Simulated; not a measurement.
**Si₂ (singlet): wave-function methods side by side at distance Si1–Si2 = 3.220 Å, cc-pVDZ**

Aim: climb from Hartree-Fock through coupled cluster and multireference methods for Si₂ (singlet) at one geometry and basis, and see what each rung misses.

Computed with an electronic-structure code, Gaussian basis. Level: cc-pVDZ, core rule «outside noble gas», up to 10 orbitals frozen.

Plan: UHF; CCSD(T) on RHF; CCSD(T) on UHF; BCCD(T) on RHF; CISD; CCSDT(Q) on RHF; CCSDT(Q) on UHF; CCSDTQ on RHF; CASSCF and MRCISD+Q, 2 electrons in 2 orbitals; CASSCF and NEVPT2, 2 electrons in 2 orbitals; CASSCF and MRCISD+Q, 8 electrons in 8 orbitals; CASSCF and NEVPT2, 8 electrons in 8 orbitals.

25 further runs of the same task are left out: 1 for a known fault of the program, 16 that didn't finish, 8 set aside as unsound or not needed.

## (1) What is computed

The geometry derives from a PBE0/def2-TZVP stationary point (not a proven minimum). One bond is set to the value named and the two fragments are kept rigid.

2 atoms, charge 0, spin multiplicity 1.

Atoms are counted from 1 here; the program's logs count them from 0.

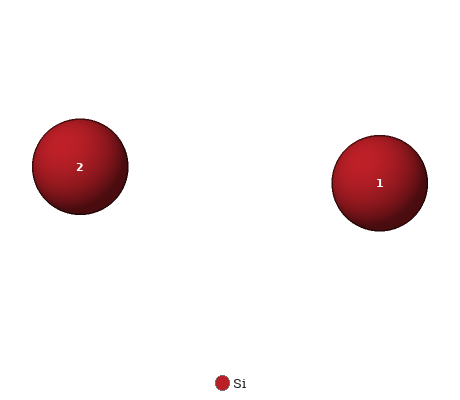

The structure; silicon red; atoms are numbered from 1 in the order of the file.

As a file:

```
Si    0.0000    0.0000    0.0000
Si    0.0000    0.0000    3.2200
```

In the tables R marks a restricted determinant and U an unrestricted one; 'pair' is the active space of 2 electrons in 2 orbitals; 'valence' is the active space of 8 electrons in 8 orbitals; energies count from the table's Hartree-Fock row.

## (2) UHF

Input file in.yaml:

```yaml
crystal:
  periodic: [false, false, false]
  atoms:
    - {symbol: Si, position_ang: [0.000000, 0.000000, 0.000000]}
    - {symbol: Si, position_ang: [0.000000, 0.000000, 3.220000]}
basis:
  gaussian: {orbitals: cc-pVDZ}
magnetization: {spin_polarized: true, initial_magnetization: 0}
hamiltonian: {xc: hf}
output: {orbitals: {seedname: orbitals}}
```

On the command line:

```bash
dft run in.yaml --threads 1 --pin off --events-out ev --progress --plain --max-ram 2393MiB
```

Output, shortened:

```text
Functional definition: HF
  name "HF"
  cite "Fock, Z. Phys. 61, 126 (1930) doi:10.1007/BF01340294"
  parent pbe
[...]
370 factors; integrals over basis functions are off by at most 1.1e-3 eV
[...]
mean field -15720.23402276 eV, -577.7079447792 hartree, gradient 2.0e-6 eV, S^2 1.936885; 12 other end points of the search recorded, 0 dependent functions left out
reference -15720.23402276 eV, -577.7079447792 hartree; 14, 14 occupied and 22, 22 virtual orbitals, 370 factors
Total energy: -15720.23402276 eV, -577.7079447792 hartree
```

Wall time 2.4 s (1 thread of Arm Neoverse V1, shared host).

From the report: ⟨S²⟩ of the determinant 1.937 (pure singlet: 0.00). The determinant is far from a pure spin state, so its energy mixes those of several spin states (harmless only where they are near-degenerate, as at dissociation).

The unrestricted solution breaks the spin symmetry, so the restricted determinant is unstable here.

## (3) CCSD(T) on RHF

Input file in.yaml:

```yaml
crystal:
  periodic: [false, false, false]
  atoms:
    - {symbol: Si, position_ang: [0.000000, 0.000000, 0.000000]}
    - {symbol: Si, position_ang: [0.000000, 0.000000, 3.220000]}
basis:
  gaussian: {orbitals: cc-pVDZ}
magnetization: {spin_polarized: false}
correlation: {method: ccsd_t, electrons: outside_noble_gas}
output: {forces: true}
```

Launched as before.

Output, shortened:

```text
Functional definition: HF
  name "HF"
  cite "Fock, Z. Phys. 61, 126 (1930) doi:10.1007/BF01340294"
  parent pbe
[...]
370 factors; integrals over basis functions are off by at most 1.1e-3 eV
[...]
mean field -15717.81373761 eV, -577.6190009402 hartree, gradient 4.0e-6 eV, S^2 0.000000; 16 other end points of the search recorded, 0 dependent functions left out; unrestricted orbitals would lower it
[...]
determinant -15717.81373761 eV, -577.6190009402 hartree, with singles and doubles -15723.67363309 eV, -577.8343481274 hartree
determinant -15717.77931487 eV, -577.6177359280 hartree, with singles and doubles -15723.66141374 eV, -577.8338990746 hartree
determinant -15716.13201190 eV, -577.5571986603 hartree, with singles and doubles -15720.61699009 eV, -577.7220185689 hartree
determinant -15715.79818110 eV, -577.5449306050 hartree, with singles and doubles -15722.62064239 eV, -577.7956514329 hartree
[...]
unrestricted determinant -15720.23402276 eV, -577.7079447791 hartree, S^2 1.9369
10 core orbitals not correlated: weight in the atoms' cores, before any rotation towards them, 1.000 or more for the frozen orbitals, at most 0.000 for the correlated occupied ones
reference -15717.77931487 eV, -577.6177359280 hartree; 4, 4 occupied and 22, 22 virtual orbitals, 370 factors
second order -5.06098838 eV of doubles, -0.00000000 eV of singles
cycle   1  -5.09435011 eV  change   -8.6e-1 eV  update   1.2e-1
[...]
cycle  21  -5.89336577 eV  change    9.6e-7 eV  update   3.8e-7
perturbative correction -0.55637364 eV, -0.0204463543 hartree
WARN: these amplitudes may be one of several solutions (largest doubles amplitude 0.40, level shift 2.29 eV)
[...]
Total energy: -15724.22905428 eV, -577.8547594796 hartree
Atom 0 at     0.000000     0.000000     0.000000 Å, force    -0.000000    -0.000000     1.522613 eV/Å
Atom 1 at     0.000000     0.000000     3.220000 Å, force     0.000000     0.000000    -1.522613 eV/Å
Dipole moment:     0.000000     0.000000    -0.000000 e Å
```

It took 4.4 s on 1 thread of Arm Neoverse V1, shared host.

From the report: correlation -6.4497 eV; T1 0.031; largest double amplitude 0.40. The report flags that the cluster equations may have other roots.

## (4) CCSD(T) on UHF

in.yaml, as its differences from that of step 3:

```diff
@@ -7,3 +7,3 @@
   gaussian: {orbitals: cc-pVDZ}
-magnetization: {spin_polarized: false}
+magnetization: {spin_polarized: true, initial_magnetization: 0}
 correlation: {method: ccsd_t, electrons: outside_noble_gas}
```

Same command.

Output, shortened:

```text
Functional definition: HF
  name "HF"
  cite "Fock, Z. Phys. 61, 126 (1930) doi:10.1007/BF01340294"
  parent pbe
[...]
370 factors; integrals over basis functions are off by at most 1.1e-3 eV
[...]
mean field -15720.23402276 eV, -577.7079447792 hartree, gradient 1.9e-6 eV, S^2 1.936886; 56 other end points of the search recorded, 0 dependent functions left out
determinant -15720.23402276 eV, -577.7079447792 hartree, with singles and doubles -15723.95389382 eV, -577.8446475192 hartree
determinant -15720.20711405 eV, -577.7069559021 hartree, with singles and doubles -15723.83234291 eV, -577.8401806056 hartree
determinant -15720.07638374 eV, -577.7021516519 hartree, with singles and doubles -15723.99675134 eV, -577.8462225039 hartree
determinant -15719.93189142 eV, -577.6968416571 hartree, with singles and doubles -15723.54123046 eV, -577.8294824202 hartree
[...]
determinant -15717.81373759 eV, -577.6190009395 hartree, with singles and doubles -15723.65917831 eV, -577.8338169238 hartree
[...]
10 core orbitals not correlated: weight in the atoms' cores, before any rotation towards them, 1.000 or more for the frozen orbitals, at most 0.000 for the correlated occupied ones
reference -15719.67687443 eV, -577.6874699557 hartree; 4, 4 occupied and 22, 22 virtual orbitals, 370 factors
second order -3.03276756 eV of doubles, -0.00000000 eV of singles
cycle   1  -4.35783453 eV  change    1.8e-5 eV  update   1.5e-4
[...]
cycle  15  -4.35784642 eV  change    1.4e-9 eV  update   9.4e-7
perturbative correction -0.23943617 eV, -0.0087991170 hartree
[...]
Total energy: -15724.27415702 eV, -577.8564169748 hartree
Atom 0 at     0.000000     0.000000     0.000000 Å, force     0.000000    -0.000000     1.552927 eV/Å
Atom 1 at     0.000000     0.000000     3.220000 Å, force    -0.000000     0.000000    -1.552927 eV/Å
Dipole moment:    -0.000000     0.000000    -0.000000 e Å
```

Wall time 19 s (1 thread of Arm Neoverse V1, shared host).

From the report: ⟨S²⟩ of the determinant 1.074 (pure singlet: 0.00); correlation -4.5973 eV; T1 0.078; largest double amplitude 0.22. The determinant is far from a pure spin state, so its energy mixes those of several spin states (harmless only where they are near-degenerate, as at dissociation).

## (5) BCCD(T) on RHF

Input file in.yaml:

```yaml
crystal:
  periodic: [false, false, false]
  atoms:
    - {symbol: Si, position_ang: [0.000000, 0.000000, 0.000000]}
    - {symbol: Si, position_ang: [0.000000, 0.000000, 3.220000]}
basis:
  gaussian: {orbitals: cc-pVDZ}
magnetization: {spin_polarized: false}
correlation: {method: bccd_t, electrons: outside_noble_gas}
```

Same command.

Output, shortened:

```text
Functional definition: HF
  name "HF"
  cite "Fock, Z. Phys. 61, 126 (1930) doi:10.1007/BF01340294"
  parent pbe
[...]
370 factors; integrals over basis functions are off by at most 1.1e-3 eV
[...]
mean field -15717.81373761 eV, -577.6190009402 hartree, gradient 4.0e-6 eV, S^2 0.000000; 16 other end points of the search recorded, 0 dependent functions left out; unrestricted orbitals would lower it
[...]
determinant -15717.81373761 eV, -577.6190009402 hartree, with singles and doubles -15723.67363309 eV, -577.8343481274 hartree
determinant -15717.77931487 eV, -577.6177359280 hartree, with singles and doubles -15723.66141374 eV, -577.8338990746 hartree
determinant -15716.13201190 eV, -577.5571986603 hartree, with singles and doubles -15720.61699009 eV, -577.7220185689 hartree
determinant -15715.79818110 eV, -577.5449306050 hartree, with singles and doubles -15722.62064239 eV, -577.7956514329 hartree
[...]
determinant -15717.81373761 eV, -577.6190009402 hartree, with singles and doubles -15723.65918419 eV, -577.8338171401 hartree
determinant -15717.77931487 eV, -577.6177359280 hartree, with singles and doubles -15723.67269018 eV, -577.8343134758 hartree
unrestricted determinant -15720.23402276 eV, -577.7079447791 hartree, S^2 1.9369
10 core orbitals not correlated: weight in the atoms' cores, before any rotation towards them, 1.000 or more for the frozen orbitals, at most 0.000 for the correlated occupied ones
reference -15717.77931487 eV, -577.6177359280 hartree; 4, 4 occupied and 22, 22 virtual orbitals, 370 factors
second order -5.06098838 eV of doubles, -0.00000000 eV of singles
cycle   1  -5.84922846 eV  change    4.4e-2 eV  update   1.1e-2
[...]
cycle  13  -5.85964156 eV  change    8.3e-7 eV  update   2.6e-6
perturbative correction -0.59236998 eV, -0.0217691952 hartree
WARN: these amplitudes may be one of several solutions (largest doubles amplitude 0.40, level shift 2.29 eV)
Total energy: -15724.23132641 eV, -577.8548429788 hartree
```

Wall time 4.3 s (1 thread of Arm Neoverse V1, shared host).

From the report: correlation -6.4520 eV; largest double amplitude 0.40. The report flags that the cluster equations may have other roots.

## (6) CISD

in.yaml, as its differences from that of step 5:

```diff
@@ -7,3 +7,2 @@
   gaussian: {orbitals: cc-pVDZ}
-magnetization: {spin_polarized: false}
-correlation: {method: bccd_t, electrons: outside_noble_gas}
+correlation: {active_space: {ras: {orbitals: [4, 0, 22], electrons: 8, max_holes: 2, max_particles: 2}, fixed_orbitals: true}}
```

Same command.

Output:

```text
Functional definition: HF
  name "HF"
  cite "Fock, Z. Phys. 61, 126 (1930) doi:10.1007/BF01340294"
  parent pbe
  exchange = exact_x
  correlation = 0
370 factors; integrals over basis functions are off by at most 1.1e-3 eV
mean field evaluation 1: about -15717.6216 eV, gradient 3.9e0 eV
mean field evaluation 2: about -15717.6227 eV, gradient 3.9e0 eV
mean field evaluation 4: about -15717.7790 eV, gradient 2.3e-1 eV
mean field evaluation 8: about -15717.7793 eV, gradient 3.8e-5 eV
mean field evaluation 16: about -15717.8137 eV, gradient 4.2e-2 eV
mean field evaluation 32: about -15717.7784 eV, gradient 7.4e-2 eV
mean field evaluation 64: about -15717.8112 eV, gradient 7.7e-2 eV
mean field -15717.81373761 eV, -577.6190009402 hartree, gradient 4.0e-6 eV, S^2 0.000000; 11 other end points of the search recorded, 0 dependent functions left out
reference -15717.81373761 eV, -577.6190009402 hartree; 14, 14 occupied and 22, 22 virtual orbitals, 370 factors
state -15722.71851770 eV, -577.7992482841 hartree
Total energy: -15722.71851770 eV, -577.7992482841 hartree
```

It took 0.99 s on 1 thread of Arm Neoverse V1, shared host.

From the report: 2,873 determinants.

## (7) CCSDT(Q) on RHF

Input file in.yaml:

```yaml
crystal:
  periodic: [false, false, false]
  atoms:
    - {symbol: Si, position_ang: [0.000000, 0.000000, 0.000000]}
    - {symbol: Si, position_ang: [0.000000, 0.000000, 3.220000]}
basis:
  gaussian: {orbitals: cc-pVDZ}
magnetization: {spin_polarized: false}
correlation: {method: ccsdt_q, electrons: outside_noble_gas}
```

Same command.

Output, shortened:

```text
Functional definition: HF
  name "HF"
  cite "Fock, Z. Phys. 61, 126 (1930) doi:10.1007/BF01340294"
  parent pbe
[...]
660 factors; integrals over basis functions are off by at most 5.0e-8 eV
[...]
mean field -15717.81372769 eV, -577.6190005758 hartree, gradient 4.6e-6 eV, S^2 0.000000; 16 other end points of the search recorded, 0 dependent functions left out; unrestricted orbitals would lower it
[...]
determinant -15717.81372769 eV, -577.6190005758 hartree, with singles and doubles -15723.67362192 eV, -577.8343477168 hartree
determinant -15717.77929332 eV, -577.6177351360 hartree, with singles and doubles -15723.66140997 eV, -577.8338989360 hartree
determinant -15716.13207258 eV, -577.5572008905 hartree, with singles and doubles -15720.61715917 eV, -577.7220247824 hartree
determinant -15715.79827992 eV, -577.5449342362 hartree, with singles and doubles -15722.62063314 eV, -577.7956510927 hartree
[...]
determinant -15717.81372769 eV, -577.6190005758 hartree, with singles and doubles -15723.65917628 eV, -577.8338168495 hartree
determinant -15717.77929332 eV, -577.6177351360 hartree, with singles and doubles -15723.67268205 eV, -577.8343131772 hartree
[...]
unrestricted determinant -15720.23403512 eV, -577.7079452335 hartree, S^2 1.9369
10 core orbitals not correlated: weight in the atoms' cores, before any rotation towards them, 1.000 or more for the frozen orbitals, at most 0.000 for the correlated occupied ones
reference -15717.77929332 eV, -577.6177351360 hartree; 4, 4 occupied and 22, 22 virtual orbitals, 660 factors
second order -5.06105192 eV of doubles, -0.00000000 eV of singles
cycle   1  -5.09437356 eV  change   -8.6e-1 eV  update   1.4e-1
[...]
cycle  42  -6.51035724 eV  change  -8.2e-10 eV  update   1.5e-7
perturbative correction -0.09494294 eV, -0.0034890886 hartree
WARN: these amplitudes may be one of several solutions (largest doubles amplitude 0.52, level shift 2.29 eV)
Total energy: -15724.38459350 eV, -577.8604754403 hartree
```

It took 8 s on 1 thread of Arm Neoverse V1, shared host.

From the report: correlation -6.6053 eV; T1 0.033; largest double amplitude 0.52. The report flags that the cluster equations may have other roots.

## (8) CCSDT(Q) on UHF

in.yaml, as its differences from that of step 7:

```diff
@@ -7,3 +7,3 @@
   gaussian: {orbitals: cc-pVDZ}
-magnetization: {spin_polarized: false}
+magnetization: {spin_polarized: true, initial_magnetization: 0}
 correlation: {method: ccsdt_q, electrons: outside_noble_gas}
```

Same command.

Output, shortened:

```text
Functional definition: HF
  name "HF"
  cite "Fock, Z. Phys. 61, 126 (1930) doi:10.1007/BF01340294"
  parent pbe
[...]
660 factors; integrals over basis functions are off by at most 5.0e-8 eV
[...]
mean field -15720.23403513 eV, -577.7079452336 hartree, gradient 5.1e-7 eV, S^2 1.936889; 55 other end points of the search recorded, 0 dependent functions left out
determinant -15720.23403513 eV, -577.7079452336 hartree, with singles and doubles -15723.95391828 eV, -577.8446484180 hartree
determinant -15720.20712812 eV, -577.7069564193 hartree, with singles and doubles -15723.83236988 eV, -577.8401815965 hartree
determinant -15720.07639067 eV, -577.7021519067 hartree, with singles and doubles -15723.99677072 eV, -577.8462232162 hartree
determinant -15719.93190796 eV, -577.6968422650 hartree, with singles and doubles -15723.54125564 eV, -577.8294833458 hartree
[...]
determinant -15718.44259913 eV, -577.6421111748 hartree, with singles and doubles -15723.74893995 eV, -577.8371156032 hartree
determinant -15717.81372769 eV, -577.6190005758 hartree, with singles and doubles -15723.65917620 eV, -577.8338168462 hartree
10 core orbitals not correlated: weight in the atoms' cores, before any rotation towards them, 1.000 or more for the frozen orbitals, at most 0.000 for the correlated occupied ones
reference -15719.67688302 eV, -577.6874702715 hartree; 4, 4 occupied and 22, 22 virtual orbitals, 660 factors
second order -3.03280821 eV of doubles, -0.00000000 eV of singles
cycle   1  -3.75008495 eV  change   -7.2e-1 eV  update   1.2e-1
[...]
cycle   6  -4.73654460 eV  change    1.5e-7 eV  update   3.3e-7
perturbative correction -0.09249971 eV, -0.0033993018 hartree
WARN: the results are in doubt because among natural orbitals full CI differs from the method by +0.116 eV
Total energy: -15724.50592733 eV, -577.8649343766 hartree
In doubt: among natural orbitals full CI differs from the method by +0.116 eV
```

It took 45 s on 1 thread of Arm Neoverse V1, shared host.

From the report: ⟨S²⟩ of the determinant 1.074 (pure singlet: 0.00); correlation -4.8290 eV; T1 0.119; largest double amplitude 0.42. The determinant is far from a pure spin state, so its energy mixes those of several spin states (harmless only where they are near-degenerate, as at dissociation). Mind the lines of doubt at the end of the log.

## (9) CCSDTQ on RHF

Input file in.yaml:

```yaml
crystal:
  periodic: [false, false, false]
  atoms:
    - {symbol: Si, position_ang: [0.000000, 0.000000, 0.000000]}
    - {symbol: Si, position_ang: [0.000000, 0.000000, 3.220000]}
basis:
  gaussian: {orbitals: cc-pVDZ}
magnetization: {spin_polarized: false}
correlation: {method: ccsdtq, electrons: outside_noble_gas}
```

The command is unchanged.

Output, shortened:

```text
Functional definition: HF
  name "HF"
  cite "Fock, Z. Phys. 61, 126 (1930) doi:10.1007/BF01340294"
  parent pbe
[...]
660 factors; integrals over basis functions are off by at most 5.0e-8 eV
[...]
mean field -15717.81372769 eV, -577.6190005758 hartree, gradient 4.6e-6 eV, S^2 0.000000; 16 other end points of the search recorded, 0 dependent functions left out; unrestricted orbitals would lower it
[...]
determinant -15717.81372769 eV, -577.6190005758 hartree, with singles and doubles -15723.67362192 eV, -577.8343477168 hartree
determinant -15717.77929332 eV, -577.6177351360 hartree, with singles and doubles -15723.66140997 eV, -577.8338989360 hartree
determinant -15716.13207258 eV, -577.5572008905 hartree, with singles and doubles -15720.61715917 eV, -577.7220247824 hartree
determinant -15715.79827992 eV, -577.5449342362 hartree, with singles and doubles -15722.62063314 eV, -577.7956510927 hartree
[...]
determinant -15714.66189187 eV, -577.5031727460 hartree, with singles and doubles -15719.17973497 eV, -577.6692004175 hartree
determinant -15717.81372769 eV, -577.6190005758 hartree, with singles and doubles -15723.65917628 eV, -577.8338168495 hartree
determinant -15717.77929332 eV, -577.6177351360 hartree, with singles and doubles -15723.67268205 eV, -577.8343131772 hartree
[...]
unrestricted determinant -15720.23403512 eV, -577.7079452335 hartree, S^2 1.9369
10 core orbitals not correlated: weight in the atoms' cores, before any rotation towards them, 1.000 or more for the frozen orbitals, at most 0.000 for the correlated occupied ones
reference -15717.77929332 eV, -577.6177351360 hartree; 4, 4 occupied and 22, 22 virtual orbitals, 660 factors
second order -5.06105192 eV of doubles, -0.00000000 eV of singles
cycle   1  -5.09437356 eV  change   -8.6e-1 eV  update   1.4e-1
[...]
cycle  64  -6.61548248 eV  change   -1.9e-7 eV  update   5.7e-7
WARN: these amplitudes may be one of several solutions (largest doubles amplitude 0.53, level shift 2.29 eV)
Total energy: -15724.39477580 eV, -577.8608496331 hartree
```

Wall time 1.8 min (1 thread of Arm Neoverse V1, shared host); peak memory 0.33 GiB.

From the report: correlation -6.6155 eV; T1 0.033; largest double amplitude 0.53. The report flags that the cluster equations may have other roots.

## (10) CASSCF and MRCISD+Q, 2 electrons in 2 orbitals

in.yaml, as its differences from that of step 9:

```diff
@@ -7,3 +7,2 @@
   gaussian: {orbitals: cc-pVDZ}
-magnetization: {spin_polarized: false}
-correlation: {method: ccsdtq, electrons: outside_noble_gas}
+correlation: {method: fic_mrcisd_q, electrons: outside_noble_gas, active_space: {window: {electrons: 2, orbitals: 2}}}
```

Launched as before.

Output, shortened:

```text
Functional definition: HF
  name "HF"
  cite "Fock, Z. Phys. 61, 126 (1930) doi:10.1007/BF01340294"
  parent pbe
[...]
370 factors; integrals over basis functions are off by at most 1.1e-3 eV
[...]
mean field -15717.81373761 eV, -577.6190009402 hartree, gradient 4.0e-6 eV, S^2 0.000000; 11 other end points of the search recorded, 0 dependent functions left out; unrestricted orbitals would lower it
[...]
reference -15717.77931487 eV, -577.6177359280 hartree; 14, 14 occupied and 22, 22 virtual orbitals, 370 factors
state -15719.51628371 eV, -577.6815683554 hartree
contracted CI cycle   1: correlation 0.00000000 eV, 0.0000000000 hartree, residual 1.14e1 eV
contracted CI cycle   2: correlation -3.92479452 eV, -0.1442335383 hartree, residual 2.23e0 eV
contracted CI cycle   3: correlation -4.10146470 eV, -0.1507260477 hartree, residual 7.67e-1 eV
contracted CI cycle   4: correlation -4.12239335 eV, -0.1514951615 hartree, residual 2.81e-1 eV
contracted CI cycle   5: correlation -4.12519494 eV, -0.1515981178 hartree, residual 8.84e-2 eV
contracted CI cycle   6: correlation -4.12547946 eV, -0.1516085739 hartree, residual 3.34e-2 eV
contracted CI cycle   7: correlation -4.12552704 eV, -0.1516103223 hartree, residual 1.66e-2 eV
contracted CI cycle   8: correlation -4.12554055 eV, -0.1516108190 hartree, residual 9.16e-3 eV
contracted CI cycle   9: correlation -4.12554462 eV, -0.1516109685 hartree, residual 4.48e-3 eV
contracted CI cycle  10: correlation -4.12554552 eV, -0.1516110013 hartree, residual 2.04e-3 eV
contracted CI cycle  11: correlation -4.12554568 eV, -0.1516110075 hartree, residual 1.02e-3 eV
contracted CI cycle  12: correlation -4.12554575 eV, -0.1516110098 hartree, residual 6.69e-4 eV
contracted CI cycle  13: correlation -4.12554577 eV, -0.1516110106 hartree, residual 3.15e-4 eV
state -15719.51628371 eV, -577.6815683554 hartree; corrected -15724.34517396 eV, -577.8590267992 hartree
Total energy: -15724.34517396 eV, -577.8590267992 hartree
```

It took 1.4 s on 1 thread of Arm Neoverse V1, shared host.

From the report: 2 determinants; active occupations 1.39, 0.61.

(Continued in part 2 of 2.)
